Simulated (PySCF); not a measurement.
# C2H4O2 (acetic acid) at 4 levels

We compute a comparison of 4 runs (HF/STO-3G, HF/3-21G, B3LYP/6-31G*, SCS-MP2/6-311+G**) of C2H4O2 (acetic acid). The job is set up through a Python script.

The calculation is run with PySCF 2.14.0.

2 further runs of the same task are left out: 2 set aside as unsound or not needed. Runs told in other sessions of the task aren't counted.

**Experimental background.**

Acetic acid, CH₃COOH: gas-phase and matrix-isolation measurements

Gas-phase ¹H NMR gives both a property of the single molecule and the energetics of its pairing. In the monomer the OH proton resonates 3.76 ppm from the CH₃ protons, a difference obtained by extrapolating vapour data at 423 K to zero pressure [1]. A global fit to shifts measured between 25 and 100 °C gives, per mole of cyclic dimer formed, an enthalpy of −15.4 ± 0.5 kcal/mol and an entropy of −36.6 ± 1.5 cal/(mol K) at 1 atm; the fit is worse at lower temperature [1].

Earlier infrared, vapour-density and thermal-conductivity work, quoted in the same paper, puts the dimerisation enthalpy at about −15 kcal/mol [1], in agreement with the NMR result.

Infrared spectroscopy of acetic acid in solid xenon at 10 K shows a narrow band at 3535 cm⁻¹, assigned to the O–H stretch of isolated molecules, with DFT simulations aiding the band identification [2]. Anharmonicity places this fundamental below the harmonic frequency by roughly 200 cm⁻¹.

The vacuum-ultraviolet absorption spectrum of the gas has a band maximum near 148.5 nm, a value quoted from earlier work [2]. This is not an adiabatic excitation energy.

Gas-phase ion energetics, also quoted from earlier work, give a first ionisation energy of 10.62 ± 0.02 eV and a proton affinity of 783 ± 1 kJ/mol, the latter for protonation at the carbonyl oxygen [3].

Sources

[1] "Dimerization of Acetic Acid in the Gas Phase—NMR Experiments and Quantum-Chemical Calculations" (2020, doi:10.3390/molecules25092150)
[2] "UV-photoprocessing of acetic acid (CH3COOH)-bearing interstellar ice analogs" (2023, arXiv:2312.01845)
[3] "Proton affinities and ion enthalpies" (2017, doi:10.1177/1469066717728451)

This is context; the session makes no direct comparison.

### Step 1. The structure to begin with

The species is C2H4O2 (8 atoms), meant as a singlet with charge 0. As SMILES, `CC(=O)O`. The shape is that of a PBE0-D4/def2-TZVP optimisation. This is one conformer, not always the lowest.

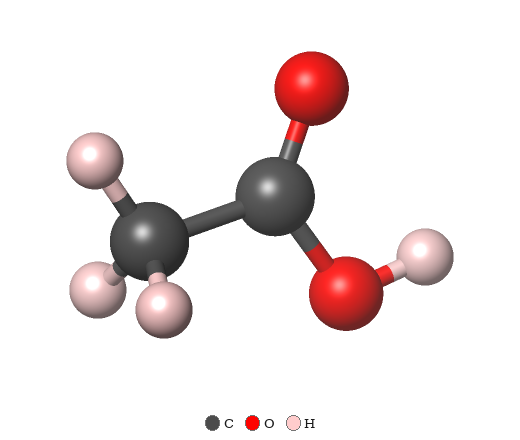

The structure, seen from a chosen angle (carbon dark grey, oxygen red, hydrogen pink).

### Step 2. The energy at HF/STO-3G (run 1)

run.py reads:

```python
from pyscf import gto, scf

system = gto.M(
    atom='''
C     -0.014500     0.930100    -0.238800
C      0.292500    -0.474400     0.172400
O      1.373300    -0.900900     0.472400
O     -0.812400    -1.243900     0.171800
H     -0.453400     0.934500    -1.238300
H     -0.751800     1.361000     0.441100
H      0.897000     1.521400    -0.227000
H     -0.530700    -2.127900     0.446200
''',
    basis='sto-3g',
    max_memory=1860,
    verbose=3,
    spin=0,
)

hf = scf.RHF(system)
hf.conv_tol = 1e-10
hf.kernel()
if not hf.converged:
    hf = hf.newton().run(hf.mo_coeff, hf.mo_occ)

energy = hf.e_tot
print('E(%s) = %.9f' % ('HF', energy))
```

Launch:

```console
$ OMP_NUM_THREADS=1 python run.py
```

The program printed:

```text
converged SCF energy = -224.805429653072
E(HF) = -224.805429653
```

Wall time 0.54 s (1 thread of Arm Neoverse V2, shared host); peak memory 0.1 GiB.

### Step 3. The energy at HF/3-21G (run 2)

run.py reads:

```python
from pyscf import gto, scf

mol = gto.Mole()
mol.atom = '''
C     -0.027401     1.757634    -0.451267
C      0.552745    -0.896486     0.325789
O      2.595161    -1.702454     0.892707
O     -1.535214    -2.350630     0.324655
H     -0.856802     1.765949    -2.340048
H     -1.420696     2.571917     0.833558
H      1.695084     2.875029    -0.428968
H     -1.002878    -4.021148     0.843196
'''
mol.basis = '3-21g'
mol.max_memory = 1860
mol.unit = 'bohr'
mol.verbose = 4
mol.build()

hf = scf.RHF(mol)
hf.conv_tol = 1e-10
hf.kernel()
if not hf.converged:
    hf = hf.newton().run(hf.mo_coeff, hf.mo_occ)

e_tot = hf.e_tot
print(f'total energy: {e_tot:.8f} hartree')
```

Launch:

```console
$ OMP_NUM_THREADS=1 python run.py
```

The program printed:

```text
PySCF version 2.14.0

[INPUT] num. atoms = 8
[INPUT] num. electrons = 32
[INPUT] charge = 0
[INPUT] spin (= nelec alpha-beta = 2S) = 0
[INPUT] symmetry False subgroup None
[INPUT] Mole.unit = bohr
[INPUT] Symbol           X                Y                Z      unit          X                Y                Z       unit  Magmom
[INPUT]  1 C     -0.014499984756   0.930099857938  -0.238800212440 AA   -0.027401000000   1.757634000000  -0.451267000000 Bohr   0.0
[INPUT]  2 C      0.292500057450  -0.474399961109   0.172400114368 AA    0.552745000000  -0.896486000000   0.325789000000 Bohr   0.0
[INPUT]  3 O      1.373300059868  -0.900899859440   0.472400200429 AA    2.595161000000  -1.702454000000   0.892707000000 Bohr   0.0
[INPUT]  4 O     -0.812400262685  -1.243899827305   0.171800027411 AA   -1.535214000000  -2.350630000000   0.324655000000 Bohr   0.0
[INPUT]  5 H     -0.453400092671   0.934499966447  -1.238300074059 AA   -0.856802000000   1.765949000000  -2.340048000000 Bohr   0.0
[INPUT]  6 H     -0.751799946845   1.360999864778   0.441099897580 AA   -1.420696000000   2.571917000000   0.833558000000 Bohr   0.0
[INPUT]  7 H      0.896999823395   1.521399827534  -0.227000089814 AA    1.695084000000   2.875029000000  -0.428968000000 Bohr   0.0
[INPUT]  8 H     -0.530700182933  -2.127899883337   0.446200107539 AA   -1.002878000000  -4.021148000000   0.843196000000 Bohr   0.0

nuclear repulsion = 121.695254361386
number of shells = 28
number of NR pGTOs = 72
number of NR cGTOs = 44
basis = 3-21g
ecp = {}

******** <class 'pyscf.scf.hf.RHF'> ********
method = RHF
initial guess = minao
damping factor = 0
level_shift factor = 0
DIIS = <class 'pyscf.scf.diis.CDIIS'>
diis_start_cycle = 1
diis_space = 8
diis_damp = 0
SCF conv_tol = 1e-10
SCF conv_tol_grad = None
SCF max_cycles = 50
direct_scf = True
direct_scf_tol = 1e-13
Set gradient conv threshold to 1e-05
Initial guess from minao.
init E= -227.164268797514
  HOMO = -0.368893654825961  LUMO = 0.0770413598549569  gap/eV = 12.13451
cycle= 1 E= -226.39362754053  delta_E= 0.771  |g|= 0.777  |ddm|= 2.67
  HOMO = -0.350027716044683  LUMO = 0.149201116542548  gap/eV = 13.58471
cycle= 2 E= -226.476211432997  delta_E= -0.0826  |g|= 0.567  |ddm|= 1.07
  HOMO = -0.440097910335996  LUMO = 0.173852063098015  gap/eV = 16.70643
cycle= 3 E= -226.531220906458  delta_E= -0.055  |g|= 0.0589  |ddm|=  0.5
  HOMO = -0.434059589880551  LUMO = 0.187001874343959  gap/eV = 16.89994
cycle= 4 E= -226.532435571952  delta_E= -0.00121  |g|= 0.0337  |ddm|= 0.0788
  HOMO = -0.439500125492767  LUMO = 0.187101820267791  gap/eV = 17.05071
cycle= 5 E= -226.532750381729  delta_E= -0.000315  |g|= 0.00916  |ddm|= 0.0423
  HOMO = -0.44251703606876  LUMO = 0.186352431329539  gap/eV = 17.11241
cycle= 6 E= -226.532822215219  delta_E= -7.18e-05  |g|= 0.00335  |ddm|= 0.0285
  HOMO = -0.442873856710703  LUMO = 0.187091240281485  gap/eV = 17.14222
cycle= 7 E= -226.532830399129  delta_E= -8.18e-06  |g|= 0.000886  |ddm|= 0.00979
  HOMO = -0.44316440099946  LUMO = 0.187015089717625  gap/eV = 17.14806
cycle= 8 E= -226.532830885962  delta_E= -4.87e-07  |g|= 0.00018  |ddm|= 0.00227
  HOMO = -0.443174242391872  LUMO = 0.186997169374586  gap/eV = 17.14784
cycle= 9 E= -226.532830902312  delta_E= -1.63e-08  |g|= 3.6e-05  |ddm|= 0.000361
  HOMO = -0.443167915154847  LUMO = 0.187003112678769  gap/eV = 17.14783
cycle= 10 E= -226.532830902897  delta_E= -5.85e-10  |g|= 1.04e-05  |ddm|= 7.02e-05
  HOMO = -0.443168876828344  LUMO = 0.187001844722757  gap/eV = 17.14782
cycle= 11 E= -226.532830902937  delta_E= -3.99e-11  |g|= 2.83e-06  |ddm|= 1.6e-05
  HOMO = -0.443169375348931  LUMO = 0.18700202817775  gap/eV = 17.14784
Extra cycle  E= -226.532830902939  delta_E= -2.16e-12  |g|= 1.49e-06  |ddm|= 4.12e-06
converged SCF energy = -226.532830902939
total energy: -226.53283090 hartree
```

It took 0.58 s on 1 thread of Arm Neoverse V2, shared host; peak memory 0.1 GiB.

Run 3 isn't shown in full; the table further down has it.

### Step 4. The energy at SCS-MP2/6-311+G(d,p) (run 4)

calc.py reads:

```python
# CC(=O)O
from pyscf import gto, scf, mp

system = gto.M(
    atom=[
    ('C', (-0.014500, 0.930100, -0.238800)),
    ('C', (0.292500, -0.474400, 0.172400)),
    ('O', (1.373300, -0.900900, 0.472400)),
    ('O', (-0.812400, -1.243900, 0.171800)),
    ('H', (-0.453400, 0.934500, -1.238300)),
    ('H', (-0.751800, 1.361000, 0.441100)),
    ('H', (0.897000, 1.521400, -0.227000)),
    ('H', (-0.530700, -2.127900, 0.446200)),
],
    verbose=4,
    basis='6-311+g**',
    charge=0,
    max_memory=1860,
)

myscf = scf.RHF(system)
myscf.conv_tol = 1e-10
myscf.kernel()
if not myscf.converged:
    myscf = myscf.newton().run(myscf.mo_coeff, myscf.mo_occ)

pt = mp.MP2(myscf, frozen=4).run()
e_tot = myscf.e_tot + 1.2 * pt.e_corr_os + pt.e_corr_ss / 3
print(f'total energy: {e_tot:.8f} hartree')
```

Launch:

```console
$ OMP_NUM_THREADS=1 python calc.py
```

The program printed:

```text
PySCF version 2.14.0

[INPUT] num. atoms = 8
[INPUT] num. electrons = 32
[INPUT] charge = 0
[INPUT] spin (= nelec alpha-beta = 2S) = 0
[INPUT] symmetry False subgroup None
[INPUT] Mole.unit = angstrom
[INPUT] Symbol           X                Y                Z      unit          X                Y                Z       unit  Magmom
[INPUT]  1 C     -0.014500000000   0.930100000000  -0.238800000000 AA   -0.027401028806   1.757634268458  -0.451266598546 Bohr   0.0
[INPUT]  2 C      0.292500000000  -0.474400000000   0.172400000000 AA    0.552744891435  -0.896486073494   0.325788783875 Bohr   0.0
[INPUT]  3 O      1.373300000000  -0.900900000000   0.472400000000 AA    2.595160886865  -1.702454265621   0.892706621245 Bohr   0.0
[INPUT]  4 O     -0.812400000000  -1.243900000000   0.171800000000 AA   -1.535213503597  -2.350630326346   0.324654948200 Bohr   0.0
[INPUT]  5 H     -0.453400000000   0.934500000000  -1.238300000000 AA   -0.856801824878   1.765949063406  -2.340047860049 Bohr   0.0
[INPUT]  6 H     -0.751800000000   1.361000000000   0.441100000000 AA   -1.420696100448   2.571917255533   0.833558193546 Bohr   0.0
[INPUT]  7 H      0.897000000000   1.521400000000  -0.227000000000 AA    1.695084333735   2.875029325913  -0.428967830276 Bohr   0.0
[INPUT]  8 H     -0.530700000000  -2.127900000000   0.446200000000 AA   -1.002877654307  -4.021148220462   0.843195796781 Bohr   0.0

nuclear repulsion = 121.695256679767
number of shells = 56
number of NR pGTOs = 172
number of NR cGTOs = 112
basis = 6-311+g**
ecp = {}

******** <class 'pyscf.scf.hf.RHF'> ********
method = RHF
initial guess = minao
damping factor = 0
level_shift factor = 0
DIIS = <class 'pyscf.scf.diis.CDIIS'>
diis_start_cycle = 1
diis_space = 8
diis_damp = 0
SCF conv_tol = 1e-10
SCF conv_tol_grad = None
SCF max_cycles = 50
direct_scf = True
direct_scf_tol = 1e-13
Set gradient conv threshold to 1e-05
Initial guess from minao.
init E= -228.554536390028
  HOMO = -0.377470478807005  LUMO = 0.047277265723462  gap/eV = 11.55797
cycle= 1 E= -227.74331924113  delta_E= 0.811  |g|= 0.803  |ddm|= 2.15
  HOMO = -0.37683748593842  LUMO = 0.0568120421972331  gap/eV = 11.80020
cycle= 2 E= -227.822290652819  delta_E= -0.079  |g|= 0.587  |ddm|= 1.03
  HOMO = -0.459006902323125  LUMO = 0.0638955867109227  gap/eV = 14.22890
cycle= 3 E= -227.880082759648  delta_E= -0.0578  |g|= 0.0682  |ddm|= 0.463
  HOMO = -0.450355425620213  LUMO = 0.0650739119007543  gap/eV = 14.02555
cycle= 4 E= -227.881514230793  delta_E= -0.00143  |g|= 0.0332  |ddm|= 0.0785
  HOMO = -0.456406078169703  LUMO = 0.0655060686246061  gap/eV = 14.20195
cycle= 5 E= -227.881809740956  delta_E= -0.000296  |g|= 0.00896  |ddm|= 0.0408
  HOMO = -0.457791727987328  LUMO = 0.0654752984736309  gap/eV = 14.23882
cycle= 6 E= -227.881858578991  delta_E= -4.88e-05  |g|= 0.00398  |ddm|= 0.0179
  HOMO = -0.458242089540473  LUMO = 0.0655277221213084  gap/eV = 14.25250
cycle= 7 E= -227.881870839459  delta_E= -1.23e-05  |g|= 0.0013  |ddm|= 0.0118
  HOMO = -0.458732963059855  LUMO = 0.0655383809491889  gap/eV = 14.26615
cycle= 8 E= -227.88187193422  delta_E= -1.09e-06  |g|= 0.000379  |ddm|= 0.00334
  HOMO = -0.458746108852154  LUMO = 0.0655448840989218  gap/eV = 14.26668
cycle= 9 E= -227.881872016723  delta_E= -8.25e-08  |g|= 6.47e-05  |ddm|= 0.000926
  HOMO = -0.458746367693664  LUMO = 0.0655455631332047  gap/eV = 14.26671
cycle= 10 E= -227.881872019493  delta_E= -2.77e-09  |g|= 1.4e-05  |ddm|= 0.000161
  HOMO = -0.458746518787134  LUMO = 0.0655456254861413  gap/eV = 14.26672
cycle= 11 E= -227.8818720196  delta_E= -1.08e-10  |g|= 2.32e-06  |ddm|= 3.57e-05
  HOMO = -0.458746422550764  LUMO = 0.0655456657086075  gap/eV = 14.26671
cycle= 12 E= -227.881872019603  delta_E= -2.73e-12  |g|= 7.71e-07  |ddm|= 4.89e-06
  HOMO = -0.458746527575869  LUMO = 0.0655456527887443  gap/eV = 14.26672
Extra cycle  E= -227.881872019604  delta_E= -1.14e-12  |g|= 3.56e-07  |ddm|= 1.04e-06
converged SCF energy = -227.881872019604

******** <class 'pyscf.mp.mp2.RMP2'> ********
nocc = 12, nmo = 108
frozen orbitals 4
E(RMP2) = -228.567571807879  E_corr = -0.685699788274287
E(SCS-RMP2) = -228.550392676191  E_corr = -0.668520656587027
E_corr(same-spin) = -0.178060487702443
E_corr(oppo-spin) = -0.507639300571844
total energy: -228.55039268 hartree
```

It took 3.3 s on 1 thread of Arm Neoverse V2, shared host; peak memory 0.33 GiB.

### Step 5. Overview of the runs

| run | level | integration grid | frozen core orbitals | energy (Eh) | dipole moment (D) of the reference | HOMO energy (eV) | LUMO energy (eV) | wall time |
| --- | --- | --- | --- | --- | --- | --- | --- | --- |
| 1 | HF/STO-3G | – | – | -224.805430 | 0.86 | -9.37 | 8.59 | 0.54 s |
| 2 | HF/3-21G | – | – | -226.532831 | 1.57 | -12.06 | 5.09 | 0.58 s |
| 3 | B3LYP/6-31G* (spherical functions) | 5 | – | -229.077080 | 1.58 | -7.45 | 0.41 | 12 s |
| 4 | SCS-MP2/6-311+G** | – | 4 | -228.550393 | 1.96 | -12.48 | 1.78 | 3.3 s |

### Step 6. Results

```
                                          quantity          value
                               run 4: total energy  -228.55039 Eh
       run 4: dipole moment (Hartree–Fock density)         1.96 D
        run 4: HOMO energy (Hartree–Fock orbitals)      -12.48 eV
        run 4: LUMO energy (Hartree–Fock orbitals)        1.78 eV
      run 4: HOMO–LUMO gap (Hartree–Fock orbitals)       14.27 eV
run 4: correlation energy (4 core orbitals frozen)     -668.5 mEh
```

Over runs 1, 2, 3 the dipole moment (its size) runs from 0.86 D (HF/STO-3G) to 1.58 D (B3LYP/6-31G*). The two ends differ in method and basis. Over runs 1, 2, 3 the HOMO–LUMO gap runs from 7.86 eV (B3LYP/6-31G*) to 17.96 eV (HF/STO-3G). In run 1 the basis is minimal, so the values are rough. All runs together took 16 s, the longest 12 s.
